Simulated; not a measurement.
# The complex V_B-V_O in GaBO3 (R-3c) at charge +1, part 2 of 2

Aim: the structure, spin and electronic states of V_B-V_O in GaBO3 (R-3c) with charge +1. The model is a cell of 80 host atoms with 1 B and 1 O taken out.

Plane-wave PAW DFT, PBEsol; relaxation and single points of a defect supercell at fixed charge in a uniform background.

So far: The starting structure; Relaxation, PBEsol.

### Step 2. Relaxation, PBEsol (continued)

Level of this step: plane-wave PAW DFT, PBEsol; relaxation of all atoms of a defect supercell at fixed charge in a uniform background.

Step by step:

| step | energy less that of the first step (eV) | largest force component (eV/Å) |
| --- | --- | --- |
| 1 | 0.0000 | 4.3743 |
| 2 | -2.2291 | 2.3748 |
| 3 | -3.0864 | 0.8833 |
| 4 | -3.3351 | 1.3554 |
| 5 | -4.0247 | 1.3349 |
| 6 | -3.2509 | 7.9706 |
| 7 | -4.1846 | 0.3807 |
| 8 | -4.1343 | 0.3393 |
| 9 | -4.1959 | 0.1914 |
| 10 | -4.2039 | 0.0253 |
| 11 | -4.2046 | 0.0522 |
| 12 | -4.2061 | 0.0284 |
| 13 | -4.2065 | 0.0037 |

Relaxation steps 6, 8 were tried and not accepted.

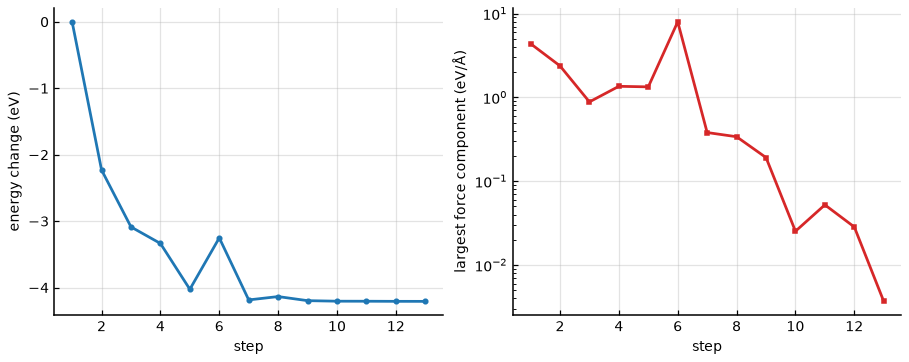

Energy and largest force along the relaxation.

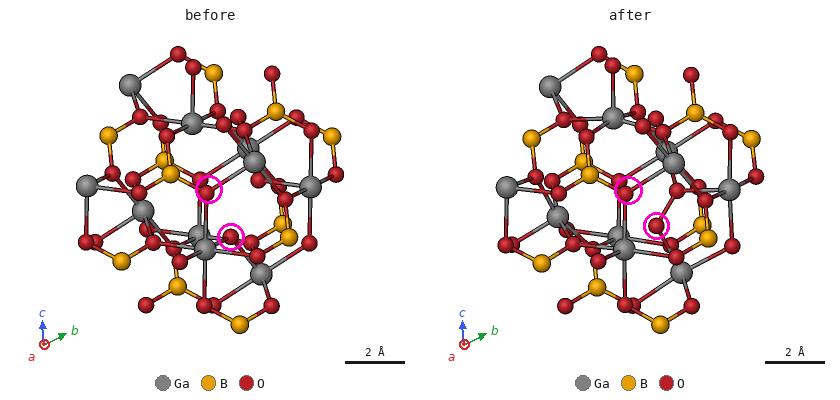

Before and after: the atoms that start within 5 Å of the centre. O75, which moves most, is ringed if it is among them. A ring with no atom in it marks the empty centre.

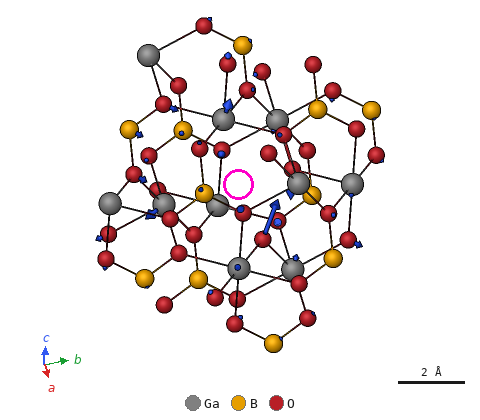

Displacements in the relaxation from the typed sites near the centre, exaggerated, the mean shift taken out; the longest in the cell stands for 0.61 Å. A ring marks the centre wherever it is empty.

The atoms that moved most (Å, from the sites as typed, ahead of the random displacement, the mean shift of all atoms taken out):

| atom | dx | dy | dz | length |
| --- | --- | --- | --- | --- |
| O75 | -0.525 | -0.273 | -0.161 | 0.613 |
| O25 | 0.235 | 0.271 | 0.023 | 0.359 |
| Ga70 | -0.115 | -0.145 | 0.171 | 0.252 |
| Ga41 | 0.177 | 0.028 | -0.171 | 0.248 |
| O15 | -0.073 | 0.123 | 0.024 | 0.145 |
| O46 | -0.068 | 0.125 | -0.020 | 0.144 |
| O74 | -0.072 | 0.122 | 0.007 | 0.141 |
| O78 | -0.033 | 0.031 | -0.126 | 0.133 |

The largest force component ends at 0.0037 eV/Å, within the tolerance of 0.02 eV/Å. The energy fell by 4.21 eV, counted from the randomly displaced start.

Neighbours of the ideal centre at the end:

| atom | distance (Å) |
| --- | --- |
| O75 | 1.539 |
| O25 | 1.724 |
| O66 | 2.594 |
| O28 | 2.600 |
| Ga70 | 2.616 |
| Ga41 | 2.617 |
| O68 | 2.724 |
| O48 | 2.762 |

Among the atoms that came to bonding distance: O25–O75 1.48 Å (from 2.39).

### Step 3. Levels and charges at this geometry

The relaxed structure is kept and the sampling changed to a 2×2×2 shifted mesh. This run also reports how far each state near the gap is spread.

The sampling is now a 2×2×2 shifted mesh.

The input, qp1.point/input.yaml:

```yaml
crystal:
  checkpoint: "../qp1.relax.run"
  host: checkpoint
total_charge: 1
basis:
  ecutwfc: 420
  xc_grid: 2
hamiltonian:
  xc: pbesol
kpoints:
  mp_grid: { grid: [2, 2, 2], shift: [0.5, 0.5, 0.5] }
scf:
  occupations: { method: fermi_dirac, width: 0.01 }
  max_iter: 60
output:
  forces: true
  eigenvalues: true
  charged_corrections:
    epsilon: [3.9, 3.9, 3.48]
    static_epsilon: [10.39, 10.39, 11.08]
    defect_position: [0.625, 0.549731, 0.200269]
  eigenstates: { localisation: true }
  populations: true
checkpoint:
  read: "../qp1.relax.run"
  write: "../qp1.point.run"
  compress: false
  write_wavefunctions: false
  write_every: 100000
```

Launch:

```sh
dft run input.yaml --threads 4 --pin off --max-ram 14131MiB --backend cpu --events-out ev --progress --plain --runs-dir out
```

Numbers of over 12 decimals in the logs are rounded to 6 here.

The log of the run:

```text
[...]
crystal.checkpoint: the structure is that of <dir>, a `relax` run, at its step 13: its result, under pbesol at a charge of 1 e; 78 atoms read, 0 with a starting moment; crystal.structure_sha256 for this input is
[...]
Crystal: 78 atoms, lattice volume = 688.139 Å³
Basis set: ecut = 420 eV, 13447 PW (Γ), exchange–correlation on 150×150×150 points (8 copies of the dense FFT grid, shifted against one another)
Bands: 345, of which v1, the nominal top of the filled ones, is band 267 counted from 1 (266 counted from 0)
Symmetry: 1 space group operations
[...]
k-points: 4 of 8 (time reversal used)
[...]
Stability of the state it starts from, as read at its close in the unpolarized treatment: not read negative (Ritz values of 1 − χ₀K, real part plus size of imaginary part, from 1.0 to 1.2, by its mixing steps under no symmetry)
[...]
iter 1 solved again at ethr=1.33e-6 eV; its pass at ethr=3.10e-3 eV (dr2=7.10e-3 eV) is discarded
[...]
SCF iter   8: F=-88595.666954 eV  HF=-88595.666954 eV  |F-HF|=7.80e-9  |Δ(HF+E_count)|=   7.72e-8  Δρ=1.61e-6  dr2=1.97e-8  ethr=1.87e-11  ⟨swp⟩=4.8  Hψ=4234  notcnv=0
SCF 1 converged in 8 iterations: F = -88595.666954 eV  dr2 = 1.97e-8
[...]
SCF converged after 8 iterations
Free energy (F): -88595.666954 eV
[...]
Internal energy: -88595.666954 eV  (E = F + TS)
E sigma→0 (E₀):  -88595.666954 eV
Fermi energy:    9.775740 eV
[...]
--- Forces (eV/Å), atoms counted from 1 ---
  atom   1  Ga     0.00056296    -0.00030355     0.00045166
  atom   2  Ga    -0.00492817     0.00305300     0.00233024
  [... 18 atoms left out ...]
  atom  21  Ga    -0.00285941     0.00278038     0.01465251
  [... 3 atoms left out ...]
  atom  25  O     -0.00505457     0.01874568    -0.02059265
  [... 2 atoms left out ...]
  atom  28  O      0.01864337    -0.03190279    -0.00990435
  [... 12 atoms left out ...]
  atom  41  Ga    -0.01071985     0.00608965     0.01166957
  [... 3 atoms left out ...]
  atom  45  O      0.07098517    -0.00976889    -0.00082330
  [... 2 atoms left out ...]
  atom  48  O      0.00862183     0.03120411    -0.00801220
  [... 17 atoms left out ...]
  atom  66  O      0.01025740    -0.03638635     0.00782557
  [... 1 atom left out ...]
  atom  68  O     -0.03617859     0.00926710     0.01067434
  [... 1 atom left out ...]
  atom  70  Ga     0.00286944     0.01617381    -0.01391216
  [... 4 atoms left out ...]
  atom  75  O     -0.02734449     0.01763302     0.01803632
  [... 3 atoms left out ...]
  max |Σ_I F_I| component: 1.44e-4 eV/Å
[...]
F Makov-Payne    = n/a  (the rows are of the electrons' constant alone; dft place-levels tells what screens the charge)
[...]
--- Band table (eV) ---
[...]
[... further k-points left out ...]
--- Löwdin populations: 78 sites ---
  site symbol       q [e]
     0     Ga     11.9589
     1     Ga     11.9587
  [... 18 atoms left out ...]
    20     Ga     11.9696
  [... 3 atoms left out ...]
    24      O      6.3133
  [... 2 atoms left out ...]
    27      O      6.4735
  [... 12 atoms left out ...]
    40     Ga     11.9249
  [... 3 atoms left out ...]
    44      O      6.4833
  [... 2 atoms left out ...]
    47      O      6.4671
  [... 17 atoms left out ...]
    65      O      6.4716
  [... 1 atom left out ...]
    67      O      6.4687
  [... 1 atom left out ...]
    69     Ga     11.9236
  [... 4 atoms left out ...]
    74      O      6.3341
  [... 3 atoms left out ...]
  spilling = 0.004398 (of n_electrons = 534.000000)
```

Wall time 95 s (4 threads of Arm Neoverse V1, shared host); peak memory 4.4 GiB.

Reading the cycles: dr2 is the Hartree energy of the density residual (eV), the measure of convergence; HF is the Harris–Foulkes estimate of the energy, which meets the free energy F at convergence.

Under PBEsol at a 2×2×2 shifted mesh the largest force component on this structure is 0.07 eV/Å.

From eigenstates.tsv, first k-point; energies on the run's zero. The participation number counts the atoms that a state is spread over, of 78; bands count from 0.

| spin | band | energy (eV) | occupation | participation | largest share on | share |
| --- | --- | --- | --- | --- | --- | --- |
| both | 261 | 7.221 | 2.00 | 27.7 | O55 | 0.09 |
| both | 262 | 7.236 | 2.00 | 29.8 | O29 | 0.07 |
| both | 263 | 7.267 | 2.00 | 30.1 | O74 | 0.07 |
| both | 264 | 7.281 | 2.00 | 22.8 | O78 | 0.11 |
| both | 265 | 8.196 | 2.00 | 3.4 | O75 | 0.43 |
| both | 266 | 8.390 | 2.00 | 3.0 | O75 | 0.46 |
| both | 267 | 11.135 | 0.00 | 35.3 | Ga41 | 0.09 |
| both | 268 | 11.730 | 0.00 | 9.5 | O75 | 0.21 |
| both | 269 | 11.933 | 0.00 | 56.9 | Ga41 | 0.04 |
| both | 270 | 12.479 | 0.00 | 25.5 | Ga70 | 0.11 |
| both | 271 | 12.745 | 0.00 | 16.5 | Ga41 | 0.18 |

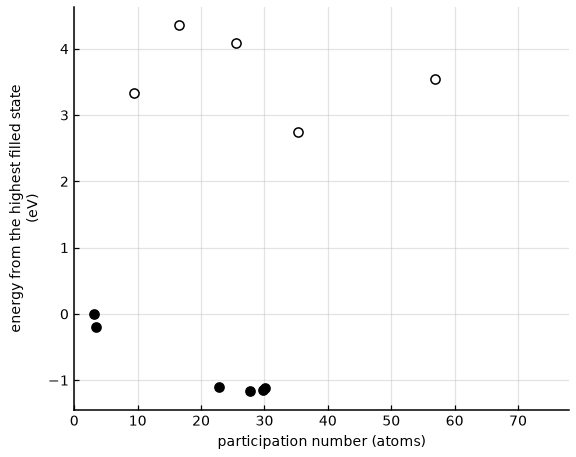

States next to the filling edge at the first k-point: energy against spread. Filled marks are occupied, open marks empty.

Under PBEsol at the first k-point of a 2×2×2 shifted mesh, the highest filled state is spread over 3 of 78 atoms, and the lowest empty one, 2.74 eV above it, is spread over 35 of 78 atoms.

Löwdin populations of the atoms near the centre, and their excess over far atoms of the same element, which can also hold differences between inequivalent host sites (the log counts sites from 0):

```csv
atom,distance from the centre (Å),electrons,excess
O75,1.54,6.334,-0.147
O25,1.72,6.313,-0.168
O66,2.59,6.472,-0.009
O28,2.60,6.473,-0.007
Ga70,2.62,11.924,-0.036
Ga41,2.62,11.925,-0.035
O68,2.72,6.469,-0.012
O48,2.76,6.467,-0.014
```

From the caveats of place-levels on the PBEsol run of this state at a 2×2×2 shifted mesh, each cut to its opening words:

- charge +1: it parts from the run at its places by a charge that spreads by about 2.4 Å along one vector (1.3 Å or more is wide), by its potential at epsilon [3.9, 3.9, [...]
- charge +1: the far atoms show a dipole or second moment of the defect's charge, for which the correction takes or leaves out 0.117 eV: further moments aren't read, and [...]
- charge +1: its displacements don't fall off away from the defect: farther atoms stand 0.043 Å off the host's places

### Step 4. Outcome

- charge: +1
- total moment: none, the run has no spin polarisation
- energy gained in the first finished relaxation of this state as set up: 4.21 eV, from the randomly displaced start
- largest displacement from the ideal sites: 0.61 Å
- atoms nearest to the centre: O 1.54, O 1.72, O 2.59, O 2.60, Ga 2.62, Ga 2.62 Å
- highest filled state at the first k-point: spread over 3 of 78 atoms
- lowest empty state at the first k-point: 2.74 eV above it, spread over 35 of 78 atoms

**Reading.** At charge +1 the cell relaxes by 4.21 eV from its start (a figure that depends in part on that start) in its first finished relaxation; after the last one (PBEsol) atoms stand up to 0.61 Å from the ideal sites; at the first k-point the highest filled state is spread over 3 of 78 atoms and the lowest empty one lies 2.74 eV above it. place-levels (PBEsol) holds charge +1 at 0 μB (lowest) and 2 μB (0.90 eV over the lowest), and puts (+1/0) at 1.29 eV above the valence top, with a gap of 4.17 eV. The energy fell by 4.207 eV from the randomly displaced start; against the sites as typed, O75 ends farthest off, by 0.61 Å, once the mean shift is taken out. Against a neutral run at the same places, place-levels reads the difference in charge as wide (2.41 Å where it is widest against the cell, wide from 1.32 Å); the carrier so read can be that of either run. Keep in mind: PBEsol makes the gap too small and tends to spread out bound carriers.

[Logs are printed without paths, hosts, clocks, repeated set-up lines and the standing remarks that a program may print on its own settings, such as how far it seeks lower states.]

[Hosts, paths, dates, database ids (printed as entryN), source tags and the programs' standing remarks are cut or masked in the printed files.]

[A defect's name tells the site on which it was built; relaxed atoms can leave that site.]

[For some hosts the program warned that the k-mesh of the response run may be too coarse for force constants and the static dielectric constant; such warnings are not shown here.]
